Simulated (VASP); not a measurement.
**Run report: RuB2, geometry relaxation (part 1 of 2)**

- system: RuB2 (Pmmn, 6 atoms in the cell)
- method: Kohn-Sham DFT of a periodic cell, PBEsol, VASP PAW PBE potentials, recommended, no spin polarisation (VASP 6.6.1)

The structure derives from an entry of the Crystallography Open Database.

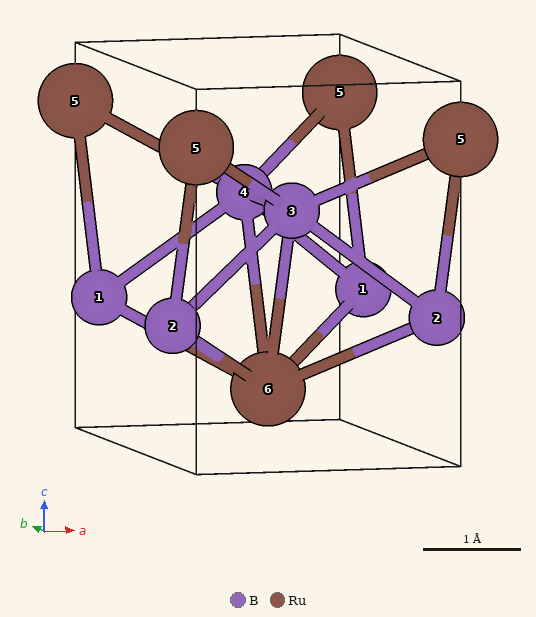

**Figure 1.** The structure as given in the input (ball-and-stick view of the cell of the calculation, seen slightly off an axis; atoms are numbered from 1 in the order of the input). An atom can appear more than once, as a periodic image.

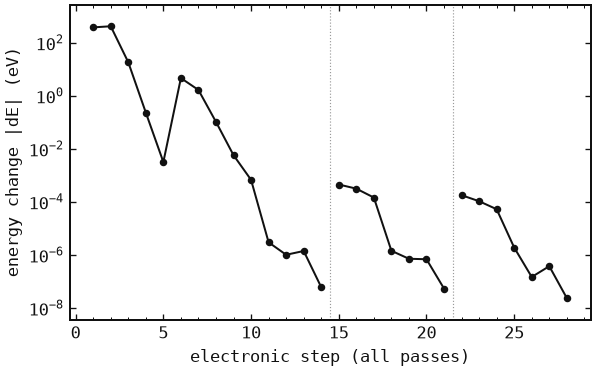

**Figure 2.** Convergence of the self-consistent field: energy change |dE| against the electronic step. Each stretch between dotted lines is the SCF of one geometry step of a relaxation. The 3 ionic steps take 7 to 14 electronic steps each. The density is held fixed in the first few steps, and dE rises again when its update begins.

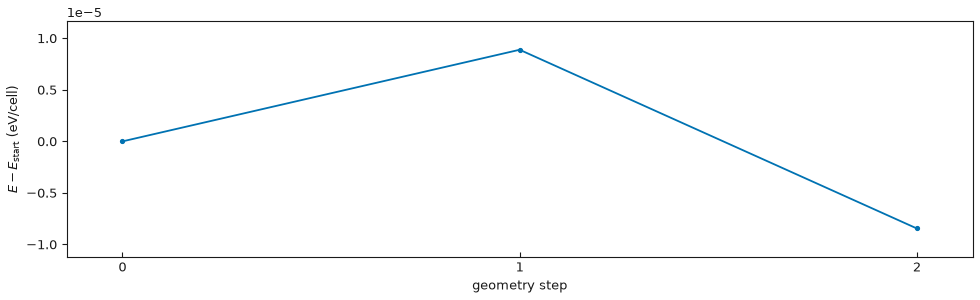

**Figure 3.** Progress of the relaxation, step by step (steps are counted from 0). Over 2 geometry steps the energy falls by next to nothing (0.0 meV per cell of the calculation). Largest force component: 0.009 eV/Å at the start, 0.002 eV/Å at the end. No atom moves by more than 0.005 Å. The lattice vectors keep their values. The space group stays Pmmn (No. 59).

The input that produced these results follows, with the program's output.

## INCAR
```
PREC = Accurate
ENCUT = 600
EDIFF = 1E-7
ISMEAR = 1
SIGMA = 0.1
LREAL = False
LASPH = True
NELM = 80
ALGO = Normal
ISIF = 3
LWAVE = False
LCHARG = False
GGA = PS
IBRION = 2
NSW = 90
EDIFFG = -0.005
KPAR = 2
```

## KPOINTS
```
Automatic mesh
0
Gamma
  14 8 10
```

## POSCAR
```
B2Ru                                    
1.0
    2.8507432076      0.0000000000      0.0000000000
    0.0000000000      4.6271059131      0.0000000000
    0.0000000000      0.0000000000      4.0240126494
  B               Ru            
     4     2
Direct
     0.0000000000000000    0.8038679230243645    0.3623950948447777
     0.0000000000000000    0.1961320769756356    0.3623950948447777
     0.5000000000000000    0.3038679230243644    0.6376049051552223
     0.5000000000000000    0.6961320769756355    0.6376049051552223
     0.0000000000000000    0.0000000000000000    0.8488111506917193
     0.5000000000000000    0.5000000000000000    0.1511888493082807
```

Run as:
```bash
cat potpaw_PBE.64/B/POTCAR potpaw_PBE.64/Ru_pv/POTCAR > POTCAR
mpirun -np 2 vasp_std > vasp.out
```

## OSZICAR
```
N       E                     dE             d eps       ncg     rms          rms(c)
DAV:   1     0.375006623754E+03    0.37501E+03   -0.24394E+04 11520   0.191E+03
DAV:   2    -0.383353911122E+02   -0.41334E+03   -0.40874E+03 12352   0.503E+02
DAV:   3    -0.565397885364E+02   -0.18204E+02   -0.17998E+02 14880   0.929E+01
DAV:   4    -0.567705518574E+02   -0.23076E+00   -0.23032E+00 13352   0.107E+01
DAV:   5    -0.567737026294E+02   -0.31508E-02   -0.31503E-02 14760   0.121E+00    0.386E+01
DAV:   6    -0.521691737523E+02    0.46045E+01   -0.62544E+01 12672   0.585E+01    0.899E+00
DAV:   7    -0.505283533396E+02    0.16408E+01   -0.15119E+01 12264   0.303E+01    0.703E+00
DAV:   8    -0.504255835791E+02    0.10277E+00   -0.50006E-01 13256   0.539E+00    0.199E+00
DAV:   9    -0.504198672270E+02    0.57164E-02   -0.38837E-02 13552   0.127E+00    0.260E-01
DAV:  10    -0.504191954866E+02    0.67174E-03   -0.46184E-03 13344   0.518E-01    0.821E-02
DAV:  11    -0.504191984563E+02   -0.29697E-05   -0.27471E-04 13128   0.134E-01    0.234E-02
DAV:  12    -0.504191974503E+02    0.10060E-05   -0.22698E-05 14088   0.374E-02    0.114E-02
DAV:  13    -0.504191960523E+02    0.13980E-05   -0.52376E-06 13600   0.170E-02    0.211E-03
DAV:  14    -0.504191961127E+02   -0.60378E-07   -0.22689E-07  9368   0.364E-03
   1 F= -.50419196E+02 E0= -.50418983E+02  d E =-.504192E+02
       N       E                     dE             d eps       ncg     rms          rms(c)
DAV:   1    -0.504196444600E+02   -0.44841E-03   -0.11306E-02 11696   0.128E+00    0.220E-01
DAV:   2    -0.504193316523E+02    0.31281E-03   -0.48764E-03 11896   0.578E-01    0.981E-02
DAV:   3    -0.504191871940E+02    0.14446E-03   -0.68245E-04 11928   0.205E-01    0.178E-02
DAV:   4    -0.504191857717E+02    0.14222E-05   -0.47499E-05 12720   0.461E-02    0.686E-03
DAV:   5    -0.504191864834E+02   -0.71167E-06   -0.42317E-06 13104   0.150E-02    0.645E-03
DAV:   6    -0.504191871667E+02   -0.68328E-06   -0.12698E-06 12968   0.730E-03    0.114E-03
DAV:   7    -0.504191872202E+02   -0.53534E-07   -0.48520E-08  5992   0.169E-03
   2 F= -.50419187E+02 E0= -.50418978E+02  d E =0.889247E-05
       N       E                     dE             d eps       ncg     rms          rms(c)
DAV:   1    -0.504193645263E+02   -0.17736E-03   -0.39315E-03 11648   0.756E-01    0.129E-01
DAV:   2    -0.504192594966E+02    0.10503E-03   -0.16934E-03 11888   0.340E-01    0.577E-02
DAV:   3    -0.504192069831E+02    0.52514E-04   -0.23648E-04 11872   0.121E-01    0.105E-02
DAV:   4    -0.504192051008E+02    0.18823E-05   -0.16603E-05 12728   0.272E-02    0.400E-03
DAV:   5    -0.504192049543E+02    0.14647E-06   -0.14890E-06 13032   0.891E-03    0.378E-03
DAV:   6    -0.504192045805E+02    0.37385E-06   -0.43319E-07 11488   0.428E-03    0.662E-04
DAV:   7    -0.504192045570E+02    0.23474E-07   -0.18134E-08  5840   0.104E-03
   3 F= -.50419205E+02 E0= -.50418993E+02  d E =-.844433E-05
```

## Parts of OUTCAR
```
PREC = Accurate
   ENCUT = 600
   EDIFF = 1E-7
   ISMEAR = 1
   LREAL = False
   LASPH = True
   NELM = 80
   ISIF = 3
   GGA = PS
   IBRION = 2
   NSW = 90
   EDIFFG = -0.005

 ion  position               nearest neighbor table
   1  0.000  0.804  0.362-   2 1.82   4 1.87   4 1.87   5 2.16   6 2.18   6 2.18   5 2.26
   2  0.000  0.196  0.362-   1 1.82   3 1.87   3 1.87   5 2.16   6 2.18   6 2.18   5 2.26
   3  0.500  0.304  0.638-   4 1.82   2 1.87   2 1.87   6 2.16   5 2.18   5 2.18   6 2.26
   4  0.500  0.696  0.638-   3 1.82   1 1.87   1 1.87   6 2.16   5 2.18   5 2.18   6 2.26
   5  0.000  0.000  0.849-   1 2.16   2 2.16   3 2.18   4 2.18   3 2.18   4 2.18   1 2.26   2 2.26
                             6 2.98   6 2.98   6 2.98   6 2.98
   6  0.500  0.500  0.151-   3 2.16   4 2.16   1 2.18   2 2.18   1 2.18   2 2.18   3 2.26   4 2.26
                             5 2.98   5 2.98   5 2.98   5 2.98

  LATTYP: Found a simple orthorhombic cell.
 ALAT       =     2.8507432076
 B/A-ratio  =     1.4115661624
 C/A-ratio  =     1.6231226653

  Lattice vectors:

 A1 = (  -2.8507432076,   0.0000000000,   0.0000000000)
 A2 = (   0.0000000000,   0.0000000000,   4.0240126494)
 A3 = (   0.0000000000,   4.6271059131,   0.0000000000)

Analysis of symmetry for initial positions (statically):
=====================================================================
 Subroutine PRICEL returns:
 Original cell was already a primitive cell.

 Routine SETGRP: Setting up the symmetry group for a
 simple orthorhombic supercell.

 Subroutine GETGRP returns: Found  8 space group operations
 (whereof  4 operations were pure point group operations)
 out of a pool of  8 trial point group operations.

The static configuration has the point symmetry C_2v.
 The point group associated with its full space group is D_2h.

Analysis of symmetry for dynamics (positions and initial velocities):
=====================================================================
 Subroutine PRICEL returns:
 Original cell was already a primitive cell.

 Routine SETGRP: Setting up the symmetry group for a
 simple orthorhombic supercell.

 Subroutine GETGRP returns: Found  8 space group operations
 (whereof  4 operations were pure point group operations)
 out of a pool of  8 trial point group operations.

The dynamic configuration has the point symmetry C_2v.
 The point group associated with its full space group is D_2h.

 Subroutine INISYM returns: Found  8 space group operations
 (whereof  4 operations are pure point group operations),
 and found     1 'primitive' translations

----------------------------------------------------------------------------------------

                                     Primitive cell

  volume of cell :      53.0795

  direct lattice vectors                    reciprocal lattice vectors
     2.850743208  0.000000000  0.000000000     0.350785717  0.000000000  0.000000000
     0.000000000  4.627105913  0.000000000     0.000000000  0.216117811  0.000000000
     0.000000000  0.000000000  4.024012649     0.000000000  0.000000000  0.248508165

  length of vectors
     2.850743208  4.627105913  4.024012649     0.350785717  0.216117811  0.248508165

  position of ions in fractional coordinates (direct lattice)
     0.000000000  0.803867923  0.362395095
     0.000000000  0.196132077  0.362395095
     0.500000000  0.303867923  0.637604905
     0.500000000  0.696132077  0.637604905
     0.000000000  0.000000000  0.848811151
     0.500000000  0.500000000  0.151188849

  ion indices of the primitive-cell ions
   primitive index   ion index
                 1           1
                 2           2
                 3           3
                 4           4
                 5           5
                 6           6

----------------------------------------------------------------------------------------

 KPOINTS: Automatic mesh

Automatic generation of k-mesh.
 Grid dimensions read from file:
 generate k-points for:   14    8   10

 Generating k-lattice:

  Cartesian coordinates                     Fractional coordinates (reciprocal lattice)
     0.025056123  0.000000000  0.000000000     0.071428571  0.000000000  0.000000000
     0.000000000  0.027014726  0.000000000     0.000000000  0.125000000  0.000000000
     0.000000000  0.000000000  0.024850817     0.000000000  0.000000000  0.100000000

  Length of vectors
     0.025056123  0.027014726  0.024850817

  Shift w.r.t. Gamma in fractional coordinates (k-lattice)
     0.000000000  0.000000000  0.000000000

 Subroutine IBZKPT returns following result:
 ===========================================

 Found    240 irreducible k-points:

 Following reciprocal coordinates:
            Coordinates               Weight
  0.000000  0.000000  0.000000      1.000000
  0.071429  0.000000  0.000000      2.000000
  0.142857  0.000000  0.000000      2.000000
  0.214286  0.000000  0.000000      2.000000
  0.285714  0.000000  0.000000      2.000000
  0.357143  0.000000  0.000000      2.000000
  0.428571  0.000000  0.000000      2.000000
  0.500000  0.000000  0.000000      1.000000
  0.000000  0.125000  0.000000      2.000000
  0.071429  0.125000  0.000000      4.000000
  0.142857  0.125000  0.000000      4.000000
  0.214286  0.125000  0.000000      4.000000
  0.285714  0.125000  0.000000      4.000000
  0.357143  0.125000  0.000000      4.000000
  0.428571  0.125000  0.000000      4.000000
  0.500000  0.125000  0.000000      2.000000
  0.000000  0.250000  0.000000      2.000000
  0.071429  0.250000  0.000000      4.000000
  0.142857  0.250000  0.000000      4.000000
  0.214286  0.250000  0.000000      4.000000
  0.285714  0.250000  0.000000      4.000000
  0.357143  0.250000  0.000000      4.000000
  0.428571  0.250000  0.000000      4.000000
  0.500000  0.250000  0.000000      2.000000
 [... further k-points ...]
   k-points           NKPTS =    240   k-points in BZ     NKDIM =    240   number of bands    NBANDS=     24
   number of dos      NEDOS =    301   number of ions     NIONS =      6
   total plane-waves  NPLWV =  30720
   dimension x,y,z NGX =    24 NGY =   40 NGZ =   32
   dimension x,y,z NGXF=    48 NGYF=   80 NGZF=   64
   ions per type =               4   2
   NGX,Y,Z   is equivalent  to a cutoff of  14.00, 14.37, 13.22 a.u.
   NGXF,Y,Z  is equivalent  to a cutoff of  27.99, 28.74, 26.44 a.u.
 SYSTEM =  unknown system
   PREC   = accura    normal or accurate (medium, high low for compatibility)
   ISTART =      0    job   : 0-new  1-cont  2-samecut
   ICHARG =      2    charge: 1-file 2-atom 10-const
   ISPIN  =      1    spin polarized calculation?
   LNONCOLLINEAR =      F non collinear calculations
   LSORBIT =      F    spin-orbit coupling
   LASPH  =      T    aspherical Exc in radial PAW
   ENCUT  =  600.0 eV  44.10 Ry    6.64 a.u.   5.69  9.24  8.04*2*pi/ulx,y,z
   NELM   =     80;   NELMIN=  2; NELMDL= -5     # of ELM steps
   EDIFF  = 0.1E-06   stopping-criterion for ELM
   LREAL  =      F    real-space projection
   EDIFFG = -.5E-02   stopping-criterion for IOM
   NSW    =     90    number of steps for IOM
   IBRION =      2    ionic relax: 0-MD 1-quasi-New 2-CG
   NFREE  =      1    steps in history (QN), initial steepest desc. (CG)
   ISIF   =      3    stress and relaxation
   ISYM   =      2    0-nonsym 1-usesym 2-fastsym
   POTIM  = 0.5000    time-step for ionic-motion
   TEBEG  =    0.0;   TEEND  =   0.0 temperature during run
   PSTRESS=    0.0 pullay stress
   NELECT =      40.0000    total number of electrons
   NUPDOWN=      -1.0000    fix difference up-down
   EMIN   =  10.00;   EMAX   =-10.00  energy-range for DOS
   EFERMI =   0.00;   METHOD = LEGACY
   ISMEAR =     1;   SIGMA  =   0.10  broadening in eV -4-tet -1-fermi 0-gaus
   EFERMI_NEDOS =   21; number of points for ismear=-14 and -15
   IALGO  =     38    algorithm
   IMIX   =      4    mixing-type and parameters
     AMIX     =   0.40;   BMIX     =  1.00
     AMIX_MAG =   1.60;   BMIX_MAG =  1.00
  volume/ion in A,a.u.               =       8.85        59.70
  Fermi-wavevector in a.u.,A,eV,Ry     =   1.489770  2.815257 30.196967  2.219414
  Thomas-Fermi vector in A             =   2.602636
   LORBIT       =      0    0 simple, 1 ext, 2 COOP (PROOUT), +10 PAW based schemes
   GGA     = PS    functional components
   LHFCALC =     F    Hartree Fock is set to
   AEXX    =    0.0000 exact exchange contribution
   IVDW    =     0    specifies the selected vdW correction
   LEPSILON=     F    determine dielectric tensor
   LRPA    =     F    only Hartree local field effects (RPA)
 conjugate gradient relaxation of ions
 non-spin polarized calculation
 Methfessel and Paxton  Order N= 1 SIGMA  =   0.10
  energy-cutoff  :      600.00
  volume of cell :       53.08
 maximum number of plane-waves:      1798
 NGX is ok and might be reduce to    24
   NGX = 11   NGY = 19   NGZ = 17

--------------------------------------- Ionic step        1  -------------------------------------------

 number of electron      40.0000001 magnetization

 Free energy of the ion-electron system (eV)
  ---------------------------------------------------
  ext. energy  EPLUGINS =         0.00000000
  ---------------------------------------------------
  free energy    TOTEN  =       -50.41919611 eV

  energy without entropy =      -50.41855725  energy(sigma->0) =      -50.41898316

------------------------ aborting loop because EDIFF is reached ----------------------------------------
```

Time and hardware: the PBEsol cell relaxation behind this (6 atoms in its input) needed 2.4 min on 2 MPI ranks of Intel Xeon 6975P-C (Granite Rapids). The host was shared with other jobs.
